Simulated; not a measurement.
## Mg2Si (Fm-3m): given cell or relaxed cell?

Wanted: the change of the gap of Mg2Si (Fm-3m) on relaxing cell and ions.

Method: PBE, HSE06 and G0W0, plane waves, PAW.

## (1) Set-up

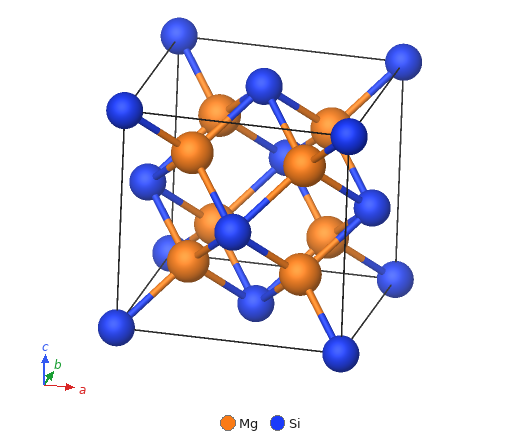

Start, viewed slightly off an axis; magnesium orange, silicon blue. This picture shows the conventional cell, with its axes. Some periodic images of atoms are drawn too.

Structure file:

```cif
data_structure
_symmetry_space_group_name_H-M 'Fm-3m'
_symmetry_Int_Tables_number 225
_cell_length_a 6.3500
_cell_length_b 6.3500
_cell_length_c 6.3500
_cell_angle_alpha 90.000
_cell_angle_beta 90.000
_cell_angle_gamma 90.000
_cell_volume 256.05
loop_
_atom_site_label
_atom_site_type_symbol
_atom_site_symmetry_multiplicity
_atom_site_Wyckoff_symbol
_atom_site_fract_x
_atom_site_fract_y
_atom_site_fract_z
_atom_site_occupancy
Mg1 Mg 8 c 0.25000 0.75000 0.75000 1
Si1 Si 4 a 0.00000 0.00000 0.00000 1
```

The cell and positions come from the Crystallography Open Database and are kept as given unless a step says otherwise.

## (2) PBE bands at the given cell

The cheap functional maps the bands first; the places of the edges decide which points the dearer methods must see.

This step: DFT, PBE, plane waves, PAW; PAW set soft_1.

input.yaml reads:

```yaml
crystal:
  lattice:
    - [0.0, 3.175, 3.175]
    - [3.175, 0.0, 3.175]
    - [3.175, 3.175, 0.0]
  atoms:
    - { symbol: Mg, position: [0.25, 0.25, 0.25] }
    - { symbol: Mg, position: [0.75, 0.75, 0.75] }
    - { symbol: Si, position: [0.0, 0.0, 0.0] }
kpoints:
  mp_grid: { grid: [6, 6, 6] }
  band_path:
    path:
      - [[0.0, 0.0, 0.0], [0.5, 0.0, 0.5], [0.625, 0.25, 0.625]]
      - [[0.375, 0.375, 0.75], [0.0, 0.0, 0.0], [0.5, 0.5, 0.5], [0.5, 0.25, 0.75], [0.5, 0.0, 0.5]]
    npoints: 10
hamiltonian:
  xc: pbe
  pseudopotentials: { kind: paw, paw: { folder: soft_1 } }
scf:
  occupations: { method: fermi_dirac, width: 0.02 }
  n_extra_bands: 5
output:
  eigenvalues: true
  write_density: true
  write_potential: true
  elf: true
  volumetric_format: npy
```

Started as:

```bash
$ dft run input.yaml --threads 3 --pin off --max-ram 92160MiB --backend cuda --events-out ev --progress --plain --runs-dir out --devices 1 --max-vram 13GiB
```

Numbers of over 12 decimals in the logs are rounded to 6 here.

The log of the run:

```text
scf.n_extra_bands = 5 over 12 filled bands (N_el = 24.0): the run solves 17 bands
GPUs: using 1 of 1 available (devices: 1).
Engine: dft, x86_64-unknown-linux-gnu
Pseudopotentials: kind: paw
Pseudopotential: Mg, paw, valence charge 10, recommended cutoff 420 eV (normal), soft_1/Mg.paw
Pseudopotential: Si, paw, valence charge 4, recommended cutoff 420 eV (normal), soft_1/Si.paw
Functional definition: PBE
  parameter kappa = 0.804
  parameter beta = 0.066725
  exchange = pbe_x(kappa = kappa, mu = beta*pi^2/3)
  correlation = pbe_c(beta = beta)
device memory: the entry about to start is reckoned to put 0.8 GiB on a device that reports 46.0 GiB free (of which the cap on the GPU budget leaves the run 13.0 GiB)
GPU FFT provider: cuFFT
GPU libraries: cuBLAS 13.8.2, cuFFT 12.4.0, cuSOLVER 12.3.4
Crystal: 3 atoms, lattice volume = 64.012 Å³
Basis set: ecut = 420 eV, 1243 PW (Γ)
Bands: 17, of which v1, the nominal top of the filled ones, is band 12 counted from 1 (11 counted from 0)
Symmetry: 48 space group operations
Space group: Fm-3m (ITA 225), of the structure as read, at distance tolerance 4.0e-5 Å
k-points: 16 of 216
Non-local potential: Mg, projectors of the file, l = 0: 3, l = 1: 2, l = 2: 1
Non-local potential: Si, projectors of the file, l = 0: 2, l = 1: 2, l = 2: 1
PAW form: soft (Blöchl's): semilocal exchange-correlation on the pseudo side does not see the compensation charge
PAW one-centre angular grid: Mg, 110 points (default); XC on 64 Gauss nodes
PAW one-centre angular grid: Si, 110 points (default); XC on 64 Gauss nodes
Initial density: superposition of atomic densities (chi_scale 0.1, normalization cell, long waves kept (reshape's long-wave potential 0.00 eV rms))
Initial wavefunctions: pseudopotential atomic-orbital guess
GPU buffer pool allocated for 32768 grid points (all kernels)
GPU transforms: local potential and band sums: pruned to the plane-wave sphere, on 30×30×30
Functional: x = pbe(κ = 0.804, μ = 0.219515), c = pbe(β = 0.066725)
SCF iter   1: F=—  HF=-4484.157019 eV  |F-HF|=—  |Δ(HF+E_count)|=         —  Δρ=2.91e-2  dr2=1.16e0  ethr=3.10e-3  ⟨swp⟩=6.1  Hψ=1450  notcnv=0
preconditioner: auto → none  [insulator: Δε(μ)=0.754 eV  Ē_g=7.851 eV  σ=0.020 eV  W_gap=1.00  n_scr=14 (ndim 8)  ℏωp=13.1 eV  f_vac=0.000  D(μ)=0.00/eV (n_scr^D=0)  ε∞_Penn≈3.8]
SCF iter   2: F=—  HF=-4483.865112 eV  |F-HF|=—  |Δ(HF+E_count)|=   2.92e-1  Δρ=1.07e-2  dr2=6.38e-2  ethr=3.10e-3  ⟨swp⟩=3.0  Hψ=582  notcnv=0
SCF iter   3: F=—  HF=-4483.869285 eV  |F-HF|=—  |Δ(HF+E_count)|=   4.17e-3  Δρ=4.87e-3  dr2=1.41e-2  ethr=2.66e-4  ⟨swp⟩=2.0  Hψ=351  notcnv=0
SCF iter   4: F=—  HF=-4483.871997 eV  |F-HF|=—  |Δ(HF+E_count)|=   2.71e-3  Δρ=2.00e-4  dr2=1.35e-5  ethr=5.86e-5  ⟨swp⟩=2.0  Hψ=400  notcnv=0
SCF iter   5: F=—  HF=-4483.872006 eV  |F-HF|=—  |Δ(HF+E_count)|=   9.12e-6  Δρ=6.20e-5  dr2=1.08e-6  ethr=5.63e-8  ⟨swp⟩=2.8  Hψ=459  notcnv=0
SCF iter   6: F=-4483.872008 eV  HF=-4483.872008 eV  |F-HF|=7.82e-11  |Δ(HF+E_count)|=   1.51e-6  Δρ=3.68e-6  dr2=9.00e-9  ethr=4.17e-10  ⟨swp⟩=4.5  Hψ=925  notcnv=0
SCF 1 converged in 6 iterations: F = -4483.872008 eV  dr2 = 9.00e-9
[...]
device memory: the entry about to start is reckoned to put 1.1 GiB on a device that reports 46.0 GiB free (of which the cap on the GPU budget leaves the run 13.0 GiB)
NSCF: frozen V_eff on 62 k-points, pencils in batches of 32, up to order 76
SCF converged after 6 iterations
Free energy (F): -4483.872008 eV
Harris-Foulkes:  -4483.872008 eV  (|F-HF|=7.82e-11)
Internal energy: -4483.871967 eV  (E = F + TS)
E sigma→0 (E₀):  -4483.871987 eV
Entropy (-TS):   -0.000041 eV (-0.014 meV/atom)
Fermi energy:    5.963953 eV
--- Per-component energies (eV) ---
  E_band       = -704.634376
  E_kinetic    = 179.618430
  E_local      = -3583.796208  (includes V_loc(G=0)·N_el)
  E_nonlocal   = 413.085652
  E_hartree    = 1245.589232
  E_xc         = -108.989047
  E_vxc        = -115.547482  (∫ρ·V_xc dr)
  E_paw        = -1113.917380  (= ΣΔE_a)
  E_vpaw       = -89.172257  (= ΣTr[D̂ρ^β])
  E_aug_tail   = -0.000257  (compensation charges beyond the density's cutoff)
  E_ewald      = -1515.462388
  E_smearing   = -0.000041  (= −TS)
  E_closure    = 0.000000  (closes the sum)
  Σ components = -4483.872008   (vs F -4483.872008, Δ=0.00e0)
--- Band table (eV; the first three rows and the last of 16) ---
  k-point 0: bands = [... 8 lower, -3.2502, 5.8619, 5.8619, 5.8619, 7.7399, 8.4323, 8.4323, 8.4323, ... 1 higher]
  k-point 1: bands = [... 8 lower, -3.0021, 4.1608, 5.6158, 5.6158, 7.7901, 8.8351, 8.8351, 9.6811, ... 1 higher]
  k-point 2: bands = [... 8 lower, -2.3408, 2.1166, 5.2850, 5.2850, 7.3073, 8.6802, 8.6802, 11.0708, ... 1 higher]
  k-point 15: bands = [... 8 lower, -1.2236, 1.8084, 2.8741, 3.3472, 7.6013, 7.9928, 10.9007, 11.0266, ... 1 higher]
```

Wall time 7 s (1 × NVIDIA H100 80GB HBM3 (shared by 6 runs) with 3 threads of AMD EPYC 7R13 (Zen 3), shared host); peak memory 0.87 GiB; 4.9 s of CPU time.

This step gave:

- filled bands: 12
- gap: 0.2040 eV
- valence top at: Γ
- conduction bottom at: X
- least direct gap: 1.878 eV

The gap is indirect, with the least direct gap 1.67 eV higher.

## (3) The relaxed cell

Cell and ions were relaxed with PBE; that run is not shown. It left this cell:

It takes space group Fm-3m (No. 225, cubic). Conventional cell: a = 6.364 Å, b = 6.364 Å, c = 6.364 Å, α = 90.00°, β = 90.00°, γ = 90.00°. Mg has 4 Si at 2.76 Å nearest. Nearest to Si lie 8 Mg at 2.76 Å. Farther neighbours are not listed.

## (4) PBE at the relaxed cell

Edit input.yaml of step 2 so:

```diff
@@ -2,5 +2,5 @@
   lattice:
-    - [0.0, 3.175, 3.175]
-    - [3.175, 0.0, 3.175]
-    - [3.175, 3.175, 0.0]
+    - [0.0, 3.1817634782, 3.1817634782]
+    - [3.1817634782, 0.0, 3.1817634782]
+    - [3.1817634782, 3.1817634782, 0.0]
   atoms:
```

The log of the run:

```text
[...]
GPUs: using 1 of 1 available (devices: 1).
[...]
GPU FFT provider: cuFFT
GPU libraries: cuBLAS 13.8.2, cuFFT 12.4.0, cuSOLVER 12.3.4
Crystal: 3 atoms, lattice volume = 64.422 Å³
Basis set: ecut = 420 eV, 1243 PW (Γ)
Bands: 17, of which v1, the nominal top of the filled ones, is band 12 counted from 1 (11 counted from 0)
[... 1 set-up line as in the run before ...]
[...]
k-points: 16 of 216
[...]
--- Band table (eV; the first three rows and the last of 16) ---
  k-point 0: bands = [... 8 lower, -3.2763, 5.8082, 5.8082, 5.8082, 7.6485, 8.3698, 8.3698, 8.3698, ... 1 higher]
  k-point 1: bands = [... 8 lower, -3.0297, 4.1101, 5.5629, 5.5629, 7.7129, 8.7712, 8.7712, 9.5978, ... 1 higher]
  k-point 2: bands = [... 8 lower, -2.3733, 2.0759, 5.2331, 5.2331, 7.2294, 8.6210, 8.6210, 10.9995, ... 1 higher]
  k-point 15: bands = [... 8 lower, -1.2665, 1.7690, 2.8310, 3.3072, 7.5468, 7.9252, 10.8272, 10.9485, ... 1 higher]
[key lines of the parts left out:]
SCF converged after 6 iterations
Free energy (F): -4483.872455 eV
Fermi energy:    5.913994 eV
```

Wall time 7.3 s (1 × NVIDIA H100 80GB HBM3 (shared by 6 runs) with 3 threads); peak memory 0.9 GiB.

This step gave:

```yaml
gap: 0.2115 eV
valence_top_at: Γ
conduction_bottom_at: X
least_direct_gap: 1.840 eV
```

The gap is indirect, with the least direct gap 1.63 eV higher.

## (5) HSE06 at the relaxed cell

The screened hybrid is the usual rung above semilocal functionals: a quarter of exact exchange, cut off beyond a few ångström.

This step: DFT, HSE06, plane waves, PAW; PAW set soft_1.

input.yaml, the sections that differ from step 4:

```yaml
kpoints:
  mp_grid: { grid: [4, 4, 4] }
  band_path:
    path:
      - [0.0, 0.0, 0.0]
      - [0.5, 0.0, 0.5]
      - [0.625, 0.25, 0.625]
      - [0.375, 0.375, 0.75]
      - [0.5, 0.5, 0.5]
      - [0.5, 0.25, 0.75]
    npoints: 1
hamiltonian:
  xc: hse06
  pseudopotentials: { kind: paw, paw: { folder: soft_1 } }
scf:
  occupations: { method: fixed }
  n_extra_bands: 5
# crystal, output: as in step 4
```

The log of the run:

```text
[...]
GPUs: using 1 of 1 available (devices: 1).
[...]
davidson cushion auto → on  (no smearing: the cushion is to keep the highest requested band from converging to the state above it; pin scf.eigensolver.cushion to override)
[...]
GPU FFT provider: cuFFT
GPU libraries: cuBLAS 13.8.2, cuFFT 12.4.0, cuSOLVER 12.3.4
Crystal: 3 atoms, lattice volume = 64.422 Å³
Basis set: ecut = 420 eV, 1243 PW (Γ)
[...]
E sigma→0 (E₀):  -4484.864925 eV
Fermi energy:    5.573319 eV
[...]
--- Band table (eV; the first three rows and the last of 8) ---
  k-point 0: bands = [... 8 lower, -4.6164, 5.5733, 5.5733, 5.5733, 8.0645, 8.6981, 8.6981, 8.6981, ... 1 higher]
  k-point 1: bands = [... 8 lower, -4.0099, 2.5323, 5.1039, 5.1039, 7.8017, 9.1770, 9.1770, 11.1281, ... 1 higher]
  k-point 2: bands = [... 8 lower, -3.0106, 0.3041, 4.7963, 4.7963, 7.3898, 8.6723, 8.6723, 11.2400, ... 1 higher]
  k-point 7: bands = [... 8 lower, -2.3294, 1.6219, 1.6219, 2.6838, 8.7505, 9.8074, 9.8074, 10.1419, ... 1 higher]
[key lines of the parts left out:]
Free energy (F): -4484.864925 eV
```

The job ended after 25 s (1 × NVIDIA H100 80GB HBM3 (shared by 6 runs) with 3 threads; peak memory 1.1 GiB).

This step gave:

* gap: 0.5793 eV
* valence top at: Γ
* conduction bottom at: X
* least direct gap: 2.491 eV

The gap stands +0.37 eV against PBE.

## (6) G0W0 at the relaxed cell

Now the one-shot GW correction: screening in the RPA, then the self-energy of the levels asked for. This step takes PAW set soft_1 files.

This step: G0W0 on PBE, plane waves, PAW; PAW set soft_1.

input.yaml reads:

```yaml
crystal:
  lattice:
    - [0.0, 3.1817634782, 3.1817634782]
    - [3.1817634782, 0.0, 3.1817634782]
    - [3.1817634782, 3.1817634782, 0.0]
  atoms:
    - { symbol: Mg, position: [0.25, 0.25, 0.25] }
    - { symbol: Mg, position: [0.75, 0.75, 0.75] }
    - { symbol: Si, position: [0.0, 0.0, 0.0] }
kpoints:
  mp_grid: { grid: [4, 4, 4] }
hamiltonian:
  xc: pbe
  pseudopotentials: { kind: paw, paw: { folder: soft_1 } }
scf:
  occupations: { method: fixed }
gw:
  n_empty_bands: 192
  ecut_chi: 120
  qp_bands: [v2, c2]
  qp_kpoints: band_edges
  screening: { model: contour_deformation }
```

The log of the run:

```text
GPUs: using 1 of 1 available (devices: 1).
[...]
GPU FFT provider: cuFFT
GPU libraries: cuBLAS 13.8.2, cuFFT 12.4.0, cuSOLVER 12.3.4
Crystal: 3 atoms, lattice volume = 64.422 Å³
Basis set: ecut = 420 eV, 1243 PW (Γ)
Bands: 16, of which v1, the nominal top of the filled ones, is band 12 counted from 1 (11 counted from 0)
[... 1 set-up line as in the run before ...]
[...]
k-points: 8 of 64
[...]
1    14      8.8299    -5.3829    -4.1932    -9.5545  0.7417     8.8083     8.8083  root
[...]
6    11      3.9034   -12.8353     1.6869   -10.6422  0.7204     3.3925     3.3974  root
     6    12      3.9034   -12.8353     1.6869   -10.6422  0.7204     3.3925     3.3974  root
     6    13      6.0301    -4.7572    -3.4558    -8.0805  0.7637     5.8977     5.8976  root
     6    14      6.2165    -6.2784    -3.5316    -9.8107  0.7573     6.2173     6.2173  root
[key lines of the parts left out:]
SCF converged after 6 iterations
Free energy (F): -4483.733043 eV
Fermi energy:    5.849366 eV
```

Wall time 18 s (1 × NVIDIA H100 80GB HBM3 (shared by 6 runs) with 3 threads); peak memory 1.1 GiB.

Numbers from this step:

```
bands summed                                 : 204
RPA ε∞ on this mesh (eigenvalues)            : 28.55, 28.55, 28.55
plane waves in the screening matrix          : 181
G0W0 gap on the mesh                         : 0.5095 eV
k of the valence top                         : 0, 0, 0
k of the conduction bottom                   : 0, -0.5, -0.5
starting gap on the mesh                     : 0.1807 eV
least direct G0W0 gap on the computed points : 2.319 eV
```

The gap on the mesh goes from 0.18 eV to 0.51 eV, a correction of +0.33 eV. Between the two edge states, bare exchange in place of the xc potential would open the gap by 4.58 eV, and correlation takes back 4.26 eV. The start differs from the 0.21 eV found before because the density comes from another mesh.

## (7) G0W0 at the given cell

input.yaml, the sections that differ from step 6:

```yaml
crystal:
  lattice:
    - [0.0, 3.175, 3.175]
    - [3.175, 0.0, 3.175]
    - [3.175, 3.175, 0.0]
  atoms:
    - { symbol: Mg, position: [0.25, 0.25, 0.25] }
    - { symbol: Mg, position: [0.75, 0.75, 0.75] }
    - { symbol: Si, position: [0.0, 0.0, 0.0] }
gw:
  n_empty_bands: 191
  ecut_chi: 120
  qp_bands: [v2, c2]
  qp_kpoints: band_edges
  screening: { model: contour_deformation }
# kpoints, hamiltonian, scf: as in step 6
```

The log of the run:

```text
GPUs: using 1 of 1 available (devices: 1).
[...]
GPU FFT provider: cuFFT
GPU libraries: cuBLAS 13.8.2, cuFFT 12.4.0, cuSOLVER 12.3.4
Crystal: 3 atoms, lattice volume = 64.012 Å³
Basis set: ecut = 420 eV, 1243 PW (Γ)
Bands: 16, of which v1, the nominal top of the filled ones, is band 12 counted from 1 (11 counted from 0)
[... 1 set-up line as in the run before ...]
[...]
k-points: 8 of 64
[...]
1    14      8.8918    -5.3999    -4.1973    -9.5774  0.7421     8.8720     8.8720  root
[...]
6    11      3.9486   -12.8670     1.6933   -10.6662  0.7209     3.4360     3.4411  root
     6    12      3.9486   -12.8670     1.6933   -10.6662  0.7209     3.4360     3.4411  root
     6    13      6.0763    -4.7740    -3.4572    -8.0995  0.7639     5.9448     5.9446  root
     6    14      6.2799    -6.2914    -3.5392    -9.8326  0.7577     6.2820     6.2820  root
[key lines of the parts left out:]
SCF converged after 6 iterations
Free energy (F): -4483.732610 eV
Fermi energy:    5.902949 eV
```

Elapsed: 19 s, on 1 × NVIDIA H100 80GB HBM3 (shared by 6 runs) with 3 threads; peak memory 1.1 GiB.

This step gave:

```
bands summed                                 : 203
RPA ε∞ on this mesh (eigenvalues)            : 28.22, 28.22, 28.22
plane waves in the screening matrix          : 181
G0W0 gap on the mesh                         : 0.5037 eV
k of the valence top                         : 0, 0, 0
k of the conduction bottom                   : 0, -0.5, -0.5
starting gap on the mesh                     : 0.1733 eV
least direct G0W0 gap on the computed points : 2.359 eV
```

The gap on the mesh goes from 0.17 eV to 0.50 eV, a correction of +0.33 eV. Between the two edge states, bare exchange in place of the xc potential would open the gap by 4.59 eV, and correlation takes back 4.26 eV. The start differs from the 0.20 eV found before because the density comes from another mesh.

## (8) Together

G0W0 rows are gaps on the mesh, lowered by the amount that the mesh misses the start's edges, a rough step that assumes the same correction there.

| level | given cell (eV) | relaxed cell (eV) | change (eV) |
| --- | --- | --- | --- |
| PBE | 0.20 | 0.21 | +0.01 |
| HSE06 | - | 0.58 | - |
| G0W0@PBE | 0.50 | 0.51 | +0.01 |

## (9) What came out

| Quantity | Value |
| --- | --- |
| volume change | +0.6 % |
| PBE, given cell | 0.20 eV |
| PBE, relaxed cell | 0.21 eV |
| HSE06, relaxed cell | 0.58 eV |
| G0W0@PBE, relaxed cell | 0.51 eV |
| G0W0@PBE, given cell | 0.50 eV |
| known limits | not at the basis limit; mesh may overstate the screening; coarse k mesh |

What this shows: Relaxation changes the volume by +0.6 % and the gap by +0.01 eV (PBE) and +0.01 eV (G0W0@PBE). Bands and cutoff are finite, so the gap is not at the basis limit. The miss can reach some tenths of an eV and take either sign; the mesh is an error of its own. The 4×4×4 mesh is coarse for this cell (its supercell is 18 Å along the shortest edge). The RPA ε∞ on it, from the PBE start, is 28.22; such meshes misread the long-range screening, most where the gap is narrow. The RPA ε∞ on this mesh reaches over 25; with a narrow direct gap a coarse mesh can overstate it, and the correction is then too small.

[Paths, hosts, dates, memory and timing lines, banners, echoed tables and standing remarks are left out of the program output.]

[Logs are printed without paths, hosts, clocks, repeated set-up lines and the standing remarks that a program may print on its own settings, such as how far it seeks lower states.]

[Runs of the session that timed out or met a known fault of the program may be left out.]

[Cells called generated may have been cut or substituted from an entry of the Crystallography Open Database or the Materials Project.]

[Hosts, paths, dates, database ids (printed as entryN), source tags and the programs' standing remarks are cut or masked in the printed files.]
